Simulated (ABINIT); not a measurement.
**Pd: phonons q calculation (part 1 of 2)**

System: Pd (Fm-3m, 1 atom in the cell).
Method: Kohn-Sham DFT of a periodic cell, PBE with D3(BJ), unnamed-code NC PBE, no spin polarisation (ABINIT 10.8.3).

The structure derives from an entry of the Crystallography Open Database.

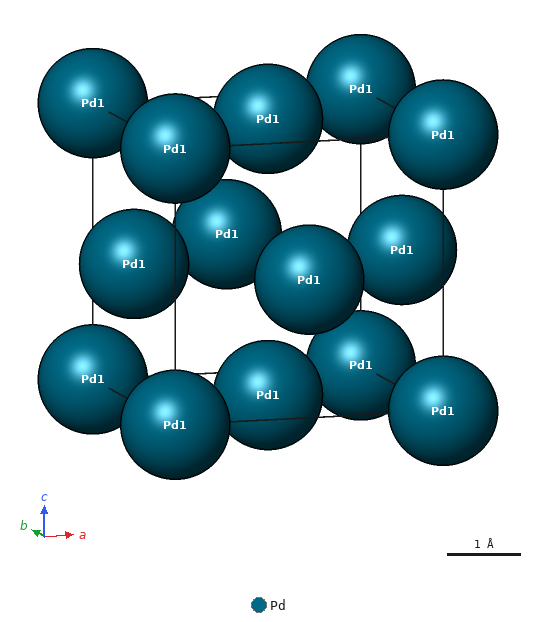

*The input geometry (spheres-only view of the cell 4 times as large as that of the calculation, set on its symmetry axes, seen slightly off an axis; atoms are numbered from 1 in the order of the input). An atom can appear more than once, as a periodic image.*

The input:
```
# Datasets
ndtset 3

# Pseudopotentials
pp_dirpath "./"
pseudos "Pd.upf"

# Structure
acell 3*1.0 Angstrom
rprim
     0.0000000000     1.9437571500     1.9437571500
     1.9437571500     0.0000000000     1.9437571500
     1.9437571500     1.9437571500     0.0000000000
ntypat 1
znucl 46
natom 1
typat 1
chkprim 0
chksymtnons 0
tolsym 1.0e-6
xred
            0.0            0.0            0.0

# Plane-wave basis
ecut 1115.666836 eV
ecutsm 0.5

# k points
ngkpt 14 14 14
nshiftk 1
shiftk 0.0 0.0 0.0

# Exchange and correlation
ixc 11
vdw_xc 7

# Bands and occupations
nband 17
occopt 6
tsmear 0.2 eV

# SCF cycle
nstep 80

# Output
prteig 0
prtebands 0
prtwf 0
prtden 0
prtpot 0

# Dataset 1: ground state
kptopt1 1
tolvrs1 1.0e-15
prtwf1 1
tolwfr1 1.0e-14
nbdbuf1 4
nline1 6

# Dataset 2: atomic displacements at q = 0.5 0.0 0.5
rfphon2 1
rfatpol2 1 1
rfdir2 1 1 1
getwfk2 1
kptopt2 3
nqpt2 1
qpt2 1/2 0.0 1/2
tolvrs2 1.0e-8

# Dataset 3: atomic displacements at q = 0.5 0.5 0.5
rfphon3 1
rfatpol3 1 1
rfdir3 1 1 1
getwfk3 1
kptopt3 3
nqpt3 1
qpt3 1/2 1/2 1/2
tolvrs3 1.0e-8
```

Launch command:
```bash
mpirun --bind-to none -np 4 abinit run.abi > log 2>&1
```

The program's output:
```
.Version 10.8.3 of ABINIT
 DATASET    1 : space group Fm -3 m (#225); Bravais cF (face-center cubic)
================================================================================
 Values of the parameters that define the memory need for DATASET  1.
     intxc =       0    ionmov =       0      iscf =       7    lmnmax =       7
     lnmax =       7     mgfft =      30  mpssoang =       4    mqgrid =    3001
     natom =       1  nloc_mem =       1    nspden =       1   nspinor =       1
    nsppol =       1      nsym =      48    n1xccc =    2501    ntypat =       1
    occopt =       6   xclevel =       2
       mpw =        1267          nfft =       27000          nkpt =         104
================================================================================
================================================================================

 DATASET    2 : space group Fm -3 m (#225); Bravais cF (face-center cubic)
================================================================================
 Values of the parameters that define the memory need for DATASET  2 (RF).
     intxc =       0      iscf =       7    lmnmax =       7     lnmax =       7
     mgfft =      30  mpssoang =       4    mqgrid =    3001     natom =       1
  nloc_mem =       1    nspden =       1   nspinor =       1    nsppol =       1
      nsym =      48    n1xccc =    2501    ntypat =       1    occopt =       6
   xclevel =       2
      nfft =       27000          nkpt =        2744
================================================================================
================================================================================

 DATASET    3 : space group Fm -3 m (#225); Bravais cF (face-center cubic)
================================================================================
 Values of the parameters that define the memory need for DATASET  3 (RF).
     intxc =       0      iscf =       7    lmnmax =       7     lnmax =       7
     mgfft =      30  mpssoang =       4    mqgrid =    3001     natom =       1
  nloc_mem =       1    nspden =       1   nspinor =       1    nsppol =       1
      nsym =      48    n1xccc =    2501    ntypat =       1    occopt =       6
   xclevel =       2
      nfft =       27000          nkpt =        2744
================================================================================
================================================================================

--------------------------------------------------------------------------------
------------- Echo of variables that govern the present computation ------------
--------------------------------------------------------------------------------
 -outvars: echo values of preprocessed input variables --------
            acell      1.8897261259E+00  1.8897261259E+00  1.8897261259E+00 Bohr
              amu      1.06420000E+02
          chkprim           0
      chksymtnons           0
             ecut      4.10000000E+01 Hartree
           ecutsm      5.00000000E-01 Hartree
           getwfk1          0
           getwfk2          1
           getwfk3          1
                       outvar_i_n : Printing only first  50 k-points.
              ixc          11
           jdtset        1    2    3
                       outvar_i_n : Printing only first  50 k-points.
           kptopt1          1
           kptopt2          3
           kptopt3          3
         kptrlatt       14    0    0      0   14    0      0    0   14
          kptrlen      7.27250293E+01
            natom           1
            nband1         17
            nband2         17
            nband3         17
           nbdbuf1          4
           nbdbuf2          2
           nbdbuf3          2
           ndtset           3
            ngfft          30      30      30
             nkpt1        104
             nkpt2       2744
             nkpt3       2744
            nline1          6
            nline2          4
            nline3          4
             nqpt1          0
             nqpt2          1
             nqpt3          1
            nstep          80
             nsym          48
           ntypat           1
                       prtocc : prtvol=0, do not print more k-points.
                       prtocc : prtvol=0, do not print more k-points.
                       prtocc : prtvol=0, do not print more k-points.
           occopt           6
        optdriver1          0
        optdriver2          1
        optdriver3          1
           prtden           0
        prtebands           0
           prteig           0
            prtwf1          1
            prtwf2          0
            prtwf3          0
              qpt1     0.00000000E+00  0.00000000E+00  0.00000000E+00
              qpt2     5.00000000E-01  0.00000000E+00  5.00000000E-01
              qpt3     5.00000000E-01  5.00000000E-01  5.00000000E-01
           rfphon1          0
           rfphon2          1
           rfphon3          1
            rprim      0.0000000000E+00  1.9437571500E+00  1.9437571500E+00
                       1.9437571500E+00  0.0000000000E+00  1.9437571500E+00
                       1.9437571500E+00  1.9437571500E+00  0.0000000000E+00
          spgroup         225
           tolsym      1.00000000E-06
           tolvrs1     1.00000000E-15
           tolvrs2     1.00000000E-08
           tolvrs3     1.00000000E-08
           tolwfr1     1.00000000E-14
           tolwfr2     0.00000000E+00
           tolwfr3     0.00000000E+00
           tsmear      7.34986444E-03 Hartree
            typat      1
           vdw_xc           7
                       outvars : Printing only first  50 k-points.
            znucl       46.00000

================================================================================

 chkinp: Checking input parameters for consistency, jdtset=   1.

 chkinp: Checking input parameters for consistency, jdtset=   2.

 chkinp: Checking input parameters for consistency, jdtset=   3.

================================================================================
== DATASET  1 ==================================================================

--- !DatasetInfo
iteration_state: {dtset: 1, }
dimensions: {natom: 1, nkpt: 104, mband: 17, nsppol: 1, nspinor: 1, nspden: 1, mpw: 1267, }
cutoff_energies: {ecut:  41.0, pawecutdg:  -1.0, }
electrons: {nelect:   1.80000000E+01, charge:   0.00000000E+00, occopt:   6.00000000E+00, tsmear:   7.34986444E-03, }
meta: {optdriver: 0, ionmov: 0, optcell: 0, iscf: 7, paral_kgb: 0, }
...

 Exchange-correlation functional for the present dataset will be:
  GGA: Perdew-Burke-Ernzerhof functional - ixc=11
  J.P.Perdew, K.Burke, M.Ernzerhof, PRL 77, 3865 (1996)

 Real(R)+Recip(G) space primitive vectors, cartesian coordinates (Bohr,Bohr^-1):
 R(1)=  0.0000000  3.6731687  3.6731687  G(1)= -0.1361223  0.1361223  0.1361223
 R(2)=  3.6731687  0.0000000  3.6731687  G(2)=  0.1361223 -0.1361223  0.1361223
 R(3)=  3.6731687  3.6731687  0.0000000  G(3)=  0.1361223  0.1361223 -0.1361223
 Unit cell volume ucvol=  9.9118018E+01 bohr^3
 Angles (23,13,12)=  6.00000000E+01  6.00000000E+01  6.00000000E+01 degrees

 getcut: wavevector=  0.0000  0.0000  0.0000  ngfft=  30  30  30
         ecut(hartree)=     41.000   => boxcut(ratio)=   2.00581

--- Pseudopotential description ------------------------------------------------
- pspini: atom type   1  psp file is ./Pd.upf
  46.00000  18.00000  171031                  znucl, zion, pspdat
12 -101130 3 -1 1252                          pspcod,pspxc,lmax,lloc,mmax
     nproj     2     2     2     1

   4.69862900E+02                                ecore*ucvol(ha*bohr**3)
--------------------------------------------------------------------------------

================================================================================

--- !BeginCycle
iteration_state: {dtset: 1, }
solver: {iscf: 7, nstep: 80, nline: 6, wfoptalg: 0, }
tolerances: {tolwfr: 1.00E-14, tolvrs: 1.00E-15, }
...

     iter   Etot(hartree)      deltaE(h)  residm     vres2
 ETOT  1  -135.37508939450    -1.354E+02 1.136E-01 2.213E+02
 ETOT  2  -135.36987920685     5.210E-03 3.543E-05 3.294E+02
 ETOT  3  -135.47103321873    -1.012E-01 2.252E-03 8.470E-02
 ETOT  4  -135.47104957975    -1.636E-05 3.617E-07 1.312E-03
 ETOT  5  -135.47104968643    -1.067E-07 1.104E-08 2.226E-05
 ETOT  6  -135.47104969263    -6.198E-09 2.213E-10 5.730E-07
 ETOT  7  -135.47104969277    -1.376E-10 7.125E-12 1.319E-09
 ETOT  8  -135.47104969277    -6.537E-13 3.202E-14 2.523E-12
 ETOT  9  -135.47104969277     9.663E-13 7.236E-15 5.550E-14
 ETOT 10  -135.47104969277     3.411E-13 7.412E-15 4.786E-16

 At SCF step   10  max residual=  7.41E-15 < tolwfr=  1.00E-14 AND vres2   =  4.79E-16 < tolvrs=  1.00E-15 =>converged.

 Cartesian components of stress tensor (hartree/bohr^3)
  sigma(1 1)= -1.74096198E-05  sigma(3 2)=  0.00000000E+00
  sigma(2 2)= -1.74096198E-05  sigma(3 1)=  0.00000000E+00
  sigma(3 3)= -1.74096198E-05  sigma(2 1)=  0.00000000E+00

--- !ResultsGS
iteration_state: {dtset: 1, }
comment   : Summary of ground state results
lattice_vectors:
- [  0.0000000,   3.6731687,   3.6731687, ]
- [  3.6731687,   0.0000000,   3.6731687, ]
- [  3.6731687,   3.6731687,   0.0000000, ]
lattice_lengths: [   5.19464,    5.19464,    5.19464, ]
lattice_angles: [ 60.000,  60.000,  60.000, ] # degrees, (23, 13, 12)
lattice_volume:   9.9118018E+01
convergence: {deltae:  3.411E-13, res2:  4.786E-16, residm:  7.412E-15, diffor: null, }
etotal    :  -1.35471050E+02
entropy   :   0.00000000E+00
fermie    :   4.69333959E-01
cartesian_stress_tensor: # hartree/bohr^3
- [ -1.74096198E-05,   0.00000000E+00,   0.00000000E+00, ]
- [  0.00000000E+00,  -1.74096198E-05,   0.00000000E+00, ]
- [  0.00000000E+00,   0.00000000E+00,  -1.74096198E-05, ]
pressure_GPa:   5.1221E-01
xred      :
- [  0.0000E+00,   0.0000E+00,   0.0000E+00, Pd]
cartesian_forces: # hartree/bohr
- [ -0.00000000E+00,  -0.00000000E+00,  -0.00000000E+00, ]
force_length_stats: {min:   0.00000000E+00, max:   0.00000000E+00, mean:   0.00000000E+00, }
...

 Integrated electronic density in atomic spheres:
 ------------------------------------------------
 Atom  Sphere_radius  Integrated_density
    1        2.00000         15.26897646
================================================================================

 ----iterations are completed or convergence reached----

 Mean square residual over all n,k,spin=   26.716E-16; max=  74.118E-16
 reduced coordinates (array xred) for    1 atoms
       0.000000000000      0.000000000000      0.000000000000
 rms dE/dt=  0.0000E+00; max dE/dt=  0.0000E+00; dE/dt below (all hartree)
    1       0.000000000000      0.000000000000      0.000000000000

 cartesian coordinates (angstrom) at end:
    1      0.00000000000000     0.00000000000000     0.00000000000000

 cartesian forces (hartree/bohr) at end:
    1     -0.00000000000000    -0.00000000000000    -0.00000000000000
 frms,max,avg= 0.0000000E+00 0.0000000E+00   0.000E+00  0.000E+00  0.000E+00 h/b
```
